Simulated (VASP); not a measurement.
# Band structure of BN by LDA, PBE and r²SCAN

BN, hexagonal, space group P6₃/mmc (No. 194), a = 2.504 Å and c = 6.661 Å. The same cell and path were run with LDA, PBE and r²SCAN in VASP. Each set has its zero at its own valence-band top.

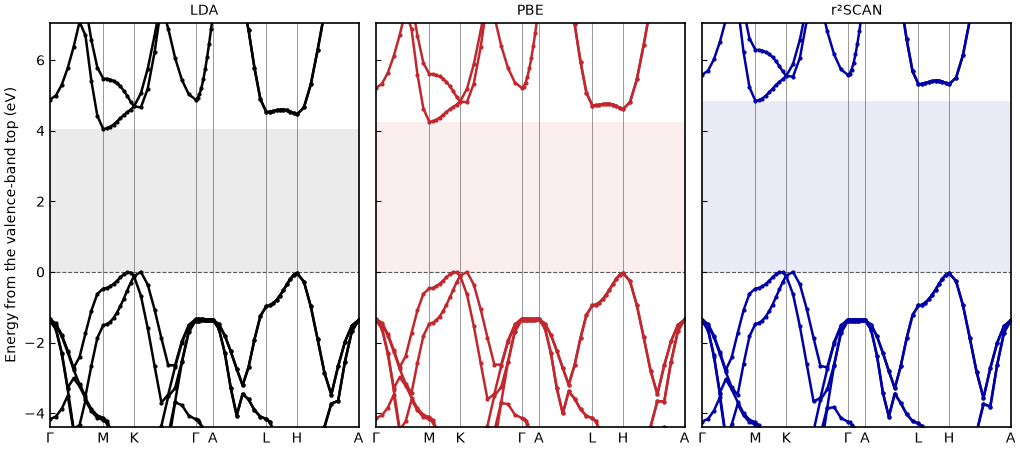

```
functional  gap on the path (eV)  smallest vertical gap (eV)                                     valence top  conduction bottom
       LDA                  4.04                        4.50  between K and Γ (about 11 % of the way from K)                  M
       PBE                  4.25                        4.65  between K and Γ (about 11 % of the way from K)                  M
    r²SCAN                  4.84                        5.31  between K and Γ (about 11 % of the way from K)                  M
```

r²SCAN gives the widest gap on this path, 4.84 eV, and LDA the narrowest, 4.04 eV: 0.80 eV apart. Both band edges stay at the same points.

Unless a measurement is named, the values are calculated.

Wall times of the underlying runs (VASP, SCF and bands, BN, 4 atoms, k-mesh 10×10×4, cutoff 460 eV), all on 8 MPI ranks of AMD EPYC 9R45 (Zen 5), shared host:

| level | wall time |
| --- | --- |
| LDA | 4 s |
| PBE | 4.4 s |
| r2SCAN | 15 s |
